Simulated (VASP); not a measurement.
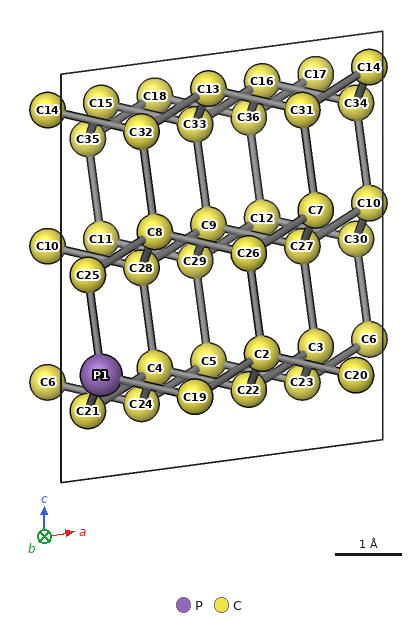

The structure as given in the input (ball-and-stick view of the reduced cell, along the b axis; atoms are numbered from 1 in the order of the input). An atom can appear more than once, as a periodic image. Near neighbours in the periodic cell (some may lie outside the picture): P has 4 C at 1.54 Å; C has 4 C at 1.54 Å; C has 3 C at 1.54 Å and 1 P at 1.54 Å.

# Single-point calculation of PC35 (part 1 of 2)

- system: PC35 (defect cell, 36 atoms in the cell)
- method: Kohn-Sham DFT of a periodic cell, LDA, VASP PAW LDA potentials, recommended, no spin polarisation (VASP 6.6.1)

The structure derives from an entry of the Crystallography Open Database. It belongs to a series of runs on one base structure; here: grid = ENCUT=400 dk=0.35 cell=3x3x2 ISMEAR=0 SIGMA=0.05 LREAL=Auto EDIFF=1e-06.

INCAR:
```
SYSTEM = PC35
PREC = Accurate
ENCUT = 400
EDIFF = 1E-6
ISMEAR = 0
SIGMA = 0.05
LREAL = Auto
LASPH = .TRUE.
NELM = 120
ALGO = Fast
ISIF = 2
LWAVE = .FALSE.
LCHARG = .FALSE.
NBANDS = 84
NCORE = 1
KPAR = 2
```

KPOINTS:
```
regular mesh
0
G
  3 3 5
  0 0 0
```

POSCAR:
```
PC35
1.0
    0.0000000000      5.3501100000      5.3501100000
    5.3501100000      0.0000000000      5.3501100000
    3.5667400000      3.5667400000      0.0000000000
P C
1 35
Direct
    0.2500000000      0.2500000000      0.3750000000
    0.2500000000      0.2500000000      0.8750000000
    0.2500000000      0.5833333333      0.3750000000
    0.2500000000      0.5833333333      0.8750000000
    0.2500000000      0.9166666667      0.3750000000
    0.2500000000      0.9166666667      0.8750000000
    0.5833333333      0.2500000000      0.3750000000
    0.5833333333      0.2500000000      0.8750000000
    0.5833333333      0.5833333333      0.3750000000
    0.5833333333      0.5833333333      0.8750000000
    0.5833333333      0.9166666667      0.3750000000
    0.5833333333      0.9166666667      0.8750000000
    0.9166666667      0.2500000000      0.3750000000
    0.9166666667      0.2500000000      0.8750000000
    0.9166666667      0.5833333333      0.3750000000
    0.9166666667      0.5833333333      0.8750000000
    0.9166666667      0.9166666667      0.3750000000
    0.9166666667      0.9166666667      0.8750000000
    0.1666666667      0.1666666667      0.2500000000
    0.1666666667      0.1666666667      0.7500000000
    0.1666666667      0.5000000000      0.2500000000
    0.1666666667      0.5000000000      0.7500000000
    0.1666666667      0.8333333333      0.2500000000
    0.1666666667      0.8333333333      0.7500000000
    0.5000000000      0.1666666667      0.2500000000
    0.5000000000      0.1666666667      0.7500000000
    0.5000000000      0.5000000000      0.2500000000
    0.5000000000      0.5000000000      0.7500000000
    0.5000000000      0.8333333333      0.2500000000
    0.5000000000      0.8333333333      0.7500000000
    0.8333333333      0.1666666667      0.2500000000
    0.8333333333      0.1666666667      0.7500000000
    0.8333333333      0.5000000000      0.2500000000
    0.8333333333      0.5000000000      0.7500000000
    0.8333333333      0.8333333333      0.2500000000
    0.8333333333      0.8333333333      0.7500000000
```

Run on 4 threads of Intel Xeon (Sapphire Rapids), 176 GiB of memory available, shared host.

Launch command:
```bash
cat potpaw_LDA.64/P/POTCAR potpaw_LDA.64/C/POTCAR > POTCAR
mpirun -np 4 vasp_std > vasp.out
```

OSZICAR:
```
N       E                     dE             d eps       ncg     rms          rms(c)
DAV:   1     0.427355062176E+03    0.42736E+03   -0.66996E+04  2688   0.137E+03
DAV:   2    -0.333203223784E+03   -0.76056E+03   -0.73954E+03  3368   0.285E+02
DAV:   3    -0.366982554831E+03   -0.33779E+02   -0.33488E+02  3072   0.637E+01
DAV:   4    -0.367858114790E+03   -0.87556E+00   -0.87103E+00  3184   0.102E+01
DAV:   5    -0.367884356894E+03   -0.26242E-01   -0.26164E-01  3096   0.160E+00    0.309E+01
RMM:   6    -0.355671699612E+03    0.12213E+02   -0.10227E+01  2761   0.103E+01    0.182E+01
RMM:   7    -0.351883352506E+03    0.37883E+01   -0.15512E+01  2919   0.130E+01    0.374E+00
RMM:   8    -0.351848386724E+03    0.34966E-01   -0.11334E+00  2926   0.416E+00    0.777E-01
RMM:   9    -0.351861606159E+03   -0.13219E-01   -0.30643E-01  3122   0.176E+00    0.809E-01
RMM:  10    -0.351862700399E+03   -0.10942E-02   -0.52641E-02  3150   0.782E-01    0.771E-01
RMM:  11    -0.351865627456E+03   -0.29271E-02   -0.14855E-02  3124   0.369E-01    0.126E+00
RMM:  12    -0.351859149707E+03    0.64777E-02   -0.29280E-02  3219   0.501E-01    0.226E-01
RMM:  13    -0.351859358044E+03   -0.20834E-03   -0.31564E-03  3080   0.192E-01    0.216E-01
RMM:  14    -0.351859743829E+03   -0.38578E-03   -0.12702E-03  3108   0.104E-01    0.204E-01
RMM:  15    -0.351859032323E+03    0.71151E-03   -0.84561E-04  2953   0.906E-02    0.955E-02
RMM:  16    -0.351858930931E+03    0.10139E-03   -0.99693E-04  2970   0.869E-02    0.175E-02
RMM:  17    -0.351858939168E+03   -0.82367E-05   -0.80685E-05  3081   0.344E-02    0.133E-02
RMM:  18    -0.351858941347E+03   -0.21789E-05   -0.22188E-05  3232   0.136E-02    0.134E-02
RMM:  19    -0.351858941891E+03   -0.54482E-06   -0.25109E-06  2064   0.531E-03
   1 F= -.35185894E+03 E0= -.35185823E+03  d E =-.142029E-02
```

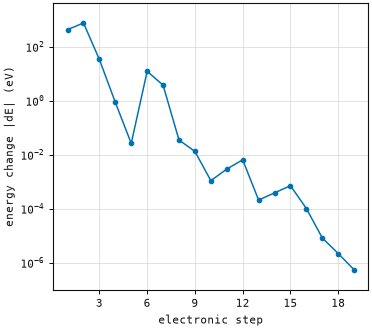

Convergence of the self-consistent field: energy change |dE| against the electronic step. It takes 19 electronic steps. The density is held fixed in the first few steps, and dE rises again when its update begins.

Parts of OUTCAR:
```
SYSTEM = PC35
   PREC = Accurate
   ENCUT = 400
   EDIFF = 1E-6
   ISMEAR = 0
   LREAL = Auto
   LASPH = .TRUE.
   NELM = 120
   ISIF = 2

 Found     16 irreducible k-points:

 Following reciprocal coordinates:
            Coordinates               Weight
  0.000000  0.000000  0.000000      1.000000
  0.333333  0.000000  0.000000      4.000000
  0.333333  0.333333  0.000000      2.000000
 -0.333333  0.333333  0.000000      2.000000
  0.000000  0.000000  0.200000      2.000000
  0.333333  0.000000  0.200000      4.000000
   k-points           NKPTS =     16   k-points in BZ     NKDIM =     16   number of bands    NBANDS=     84
   number of dos      NEDOS =    301   number of ions     NIONS =     36
   total plane-waves  NPLWV =  90000
   dimension x,y,z NGX =    50 NGY =   50 NGZ =   36
   dimension x,y,z NGXF=   100 NGYF=  100 NGZF=   72
   ions per type =               1  35
   NGX,Y,Z   is equivalent  to a cutoff of  10.99, 10.99, 11.86 a.u.
   NGXF,Y,Z  is equivalent  to a cutoff of  21.97, 21.97, 23.73 a.u.
 SYSTEM =  PC35
   PREC   = accura    normal or accurate (medium, high low for compatibility)
   ISTART =      0    job   : 0-new  1-cont  2-samecut
   ICHARG =      2    charge: 1-file 2-atom 10-const
   ISPIN  =      1    spin polarized calculation?
   LNONCOLLINEAR =      F non collinear calculations
   LSORBIT =      F    spin-orbit coupling
   LASPH  =      T    aspherical Exc in radial PAW
   ENCUT  =  400.0 eV  29.40 Ry    5.42 a.u.  12.34 12.34  8.23*2*pi/ulx,y,z
   NELM   =    120;   NELMIN=  2; NELMDL= -5     # of ELM steps
   EDIFF  = 0.1E-05   stopping-criterion for ELM
   LREAL  =      T    real-space projection
   EDIFFG = 0.1E-04   stopping-criterion for IOM
   NSW    =      0    number of steps for IOM
   IBRION =     -1    ionic relax: 0-MD 1-quasi-New 2-CG
   NFREE  =      0    steps in history (QN), initial steepest desc. (CG)
   ISIF   =      2    stress and relaxation
   ISYM   =      2    0-nonsym 1-usesym 2-fastsym
   POTIM  = 0.5000    time-step for ionic-motion
   TEBEG  =    0.0;   TEEND  =   0.0 temperature during run
   PSTRESS=    0.0 pullay stress
   NELECT =     145.0000    total number of electrons
   NUPDOWN=      -1.0000    fix difference up-down
   EMIN   =  10.00;   EMAX   =-10.00  energy-range for DOS
   EFERMI =   0.00;   METHOD = LEGACY
   ISMEAR =     0;   SIGMA  =   0.05  broadening in eV -4-tet -1-fermi 0-gaus
   EFERMI_NEDOS =   21; number of points for ismear=-14 and -15
   IALGO  =     68    algorithm
   IMIX   =      4    mixing-type and parameters
     AMIX     =   0.40;   BMIX     =  1.00
     AMIX_MAG =   1.60;   BMIX_MAG =  1.00
  volume/ion in A,a.u.               =       5.67        38.28
  Fermi-wavevector in a.u.,A,eV,Ry     =   1.460568  2.760074 29.024762  2.133260
  Thomas-Fermi vector in A             =   2.577002
   LORBIT       =      0    0 simple, 1 ext, 2 COOP (PROOUT), +10 PAW based schemes
   GGA     = CA    functional components
   LHFCALC =     F    Hartree Fock is set to
   AEXX    =    0.0000 exact exchange contribution
   IVDW    =     0    specifies the selected vdW correction
   LEPSILON=     F    determine dielectric tensor
   LRPA    =     F    only Hartree local field effects (RPA)
 non-spin polarized calculation
 RMM-DIIS sequential band-by-band and
 Gauss-broadening in eV      SIGMA  =   0.05
  energy-cutoff  :      400.00
  volume of cell :      204.19
 maximum number of plane-waves:      3744
 NGX is ok and might be reduce to    50
   NGX = 25   NGY = 25   NGZ = 17

 number of electron     145.0000012 magnetization

 Free energy of the ion-electron system (eV)
  ---------------------------------------------------
  ext. energy  EPLUGINS =         0.00000000
  ---------------------------------------------------
  free energy    TOTEN  =      -351.85894189 eV

  energy without entropy =     -351.85752160  energy(sigma->0) =     -351.85823175

 E-fermi :  14.2632     XC(G=0): -13.5718     alpha+bet :-18.5653

 val. band max:       14.1888309021   @ k =  -0.3333   0.3333   0.0000
 cond. band min:      14.2901009421   @ k =   0.3333   0.3333   0.0000
 fundamental gap:      0.1012700400
 Fermi energy:        14.2631692945

 k-point     1 :       0.0000    0.0000    0.0000
  band No.  band energies     occupation
      1     -11.3888      2.00000
      2      -8.6171      2.00000
      3      -8.3190      2.00000
      4      -8.1936      2.00000
      5      -8.1183      2.00000
      6      -7.2496      2.00000
      7      -7.2277      2.00000
      8      -6.6209      2.00000
      9      -6.5728      2.00000
     10      -5.4542      2.00000
     11      -4.7219      2.00000
     12      -4.6803      2.00000
     13      -4.6278      2.00000
     14      -4.5800      2.00000
     15      -3.8151      2.00000
     16      -3.7780      2.00000
     17      -3.6582      2.00000
     18      -3.5897      2.00000
     19      -3.3032      2.00000
     20      -1.6935      2.00000
     21      -1.5414      2.00000
     22      -0.7762      2.00000
     23      -0.7560      2.00000
     24      -0.4049      2.00000
     25      -0.3737      2.00000
     26      -0.0403      2.00000
     27      -0.0154      2.00000
     28       0.0622      2.00000
     29       0.1544      2.00000
     30       0.4853      2.00000
     31       0.5373      2.00000
     32       0.7245      2.00000
     33       0.8307      2.00000
     34       0.8671      2.00000
     35       0.8919      2.00000
     36       2.1619      2.00000
     37       2.3256      2.00000
     38       2.3965      2.00000
     39       2.3990      2.00000
     40       2.4555      2.00000
     41       2.5262      2.00000
     42       3.0204      2.00000
     43       3.1354      2.00000
     44       4.1194      2.00000
     45       4.1396      2.00000
     46       4.3974      2.00000
     47       4.4077      2.00000
     48       4.4755      2.00000
     49       4.5216      2.00000
     50       4.5748      2.00000
     51       4.5829      2.00000
     52       4.7279      2.00000
     53       4.7612      2.00000
     54       4.8544      2.00000
     55       4.8592      2.00000
     56       5.4445      2.00000
     57       5.4839      2.00000
     58       7.1395      2.00000
     59       7.1917      2.00000
     60       7.3495      2.00000
     61       7.3708      2.00000
     62       7.6969      2.00000
     63       7.7069      2.00000
     64       7.7329      2.00000
     65       7.7402      2.00000
     66       7.8961      2.00000
     67       7.9092      2.00000
     68       7.9269      2.00000
     69       7.9389      2.00000
     70      10.1007      2.00000
     71      10.1066      2.00000
     72      10.1285      2.00000
     73      13.7219      2.00000
     74      13.9946      2.00000
     75      14.4733      0.00000
     76      14.7783      0.00000
     77      15.3421      0.00000
     78      15.3438      0.00000
     79      15.5691      0.00000
     80      15.6201      0.00000
     81      15.6854      0.00000
     82      15.9498      0.00000
     83      16.4292      0.00000
     84      16.8890      0.00000

 k-point     2 :       0.3333    0.0000    0.0000
  band No.  band energies     occupation
      1     -11.0751      2.00000
      2      -9.9609      2.00000
      3      -8.6139      2.00000
      4      -8.2863      2.00000
      5      -7.2980      2.00000
      6      -6.6068      2.00000
      7      -6.2434      2.00000
      8      -6.0904      2.00000
      9      -5.8292      2.00000
     10      -5.7242      2.00000
     11      -5.6020      2.00000
     12      -5.4718      2.00000
     13      -5.3136      2.00000
     14      -4.8657      2.00000
     15      -3.6485      2.00000
     16      -3.3824      2.00000
     17      -2.9770      2.00000
     18      -2.5962      2.00000
     19      -2.5631      2.00000
     20      -2.4725      2.00000
     21      -2.0692      2.00000
     22      -1.6140      2.00000
     23      -1.5362      2.00000
     24      -1.3256      2.00000
     25      -1.1992      2.00000
     26      -1.0230      2.00000
     27      -0.9165      2.00000
     28      -0.5045      2.00000
     29      -0.1592      2.00000
     30       1.0262      2.00000
     31       1.0871      2.00000
     32       1.2251      2.00000
     33       1.4704      2.00000
     34       1.5203      2.00000
     35       2.0207      2.00000
     36       2.1746      2.00000
     37       2.6522      2.00000
     38       2.9097      2.00000
     39       3.0243      2.00000
     40       3.1047      2.00000
     41       3.2667      2.00000
     42       3.4127      2.00000
     43       3.5547      2.00000
     44       3.6127      2.00000
     45       3.9020      2.00000
     46       3.9503      2.00000
     47       4.2644      2.00000
     48       4.4055      2.00000
     49       4.4667      2.00000
     50       4.5823      2.00000
     51       4.6951      2.00000
     52       5.5259      2.00000
     53       5.5796      2.00000
     54       5.6967      2.00000
     55       5.7412      2.00000
     56       5.7987      2.00000
     57       5.9453      2.00000
     58       6.2005      2.00000
     59       6.2705      2.00000
     60       6.4863      2.00000
     61       6.5779      2.00000
     62       6.7638      2.00000
     63       6.9189      2.00000
     64       7.3819      2.00000
     65       7.3942      2.00000
     66       7.5165      2.00000
     67       7.6800      2.00000
     68       8.1453      2.00000
     69       8.5974      2.00000
     70       8.6159      2.00000
     71       9.5915      2.00000
     72       9.6088      2.00000
     73      14.1160      1.99997
     74      14.3903      0.00032
     75      14.8047      0.00000
     76      15.0900      0.00000
     77      15.5275      0.00000
     78      15.8336      0.00000
     79      16.1164      0.00000
     80      16.3064      0.00000
     81      16.4317      0.00000
     82      16.5502      0.00000
     83      16.8008      0.00000
     84      16.9661      0.00000

 k-point     3 :       0.3333    0.3333    0.0000
  band No.  band energies     occupation
      1     -10.9638      2.00000
      2      -9.6344      2.00000
      3      -9.1005      2.00000
      4      -9.0805      2.00000
      5      -6.8544      2.00000
      6      -6.6235      2.00000
      7      -6.5269      2.00000
      8      -6.2558      2.00000
      9      -5.7176      2.00000
     10      -4.8350      2.00000
     11      -4.8206      2.00000
     12      -4.5291      2.00000
     13      -4.4416      2.00000
     14      -4.3481      2.00000
     15      -4.2577      2.00000
     16      -4.2499      2.00000
     17      -3.8789      2.00000
     18      -3.8306      2.00000
     19      -2.8225      2.00000
     20      -2.2125      2.00000
     21      -2.1315      2.00000
     22      -1.7763      2.00000
     23      -1.2958      2.00000
     24      -1.2712      2.00000
     25      -1.1909      2.00000
     26      -1.1631      2.00000
     27      -0.7051      2.00000
     28      -0.5269      2.00000
     29      -0.4855      2.00000
     30       0.2225      2.00000
     31       0.2768      2.00000
     32       1.0620      2.00000
     33       1.9432      2.00000
     34       2.1240      2.00000
     35       2.2682      2.00000
     36       2.2832      2.00000
     37       2.9393      2.00000
     38       3.0951      2.00000
     39       3.1105      2.00000
     40       3.2592      2.00000
     41       3.4025      2.00000
     42       3.5252      2.00000
     43       3.5953      2.00000
     44       3.9178      2.00000
     45       3.9366      2.00000
     46       3.9909      2.00000
     47       3.9968      2.00000
     48       4.2990      2.00000
     49       4.3390      2.00000
     50       4.5522      2.00000
     51       4.5561      2.00000
     52       5.7269      2.00000
     53       5.7688      2.00000
     54       5.9115      2.00000
     55       6.1744      2.00000
     56       6.2242      2.00000
     57       6.4609      2.00000
     58       6.5068      2.00000
     59       6.5674      2.00000
     60       6.6072      2.00000
     61       6.6465      2.00000
     62       6.6852      2.00000
     63       6.6947      2.00000
     64       6.9775      2.00000
     65       7.1273      2.00000
     66       7.2440      2.00000
     67       7.3590      2.00000
     68       8.5318      2.00000
     69       8.6541      2.00000
     70       8.6818      2.00000
     71       8.8164      2.00000
     72       9.0861      2.00000
     73      13.8257      2.00000
     74      14.2901      0.44621
     75      14.7425      0.00000
     76      14.9121      0.00000
     77      15.1688      0.00000
     78      15.3289      0.00000
     79      15.6049      0.00000
     80      15.9400      0.00000
     81      16.2824      0.00000
     82      16.4002      0.00000
     83      16.8136      0.00000
     84      17.3210      0.00000
```
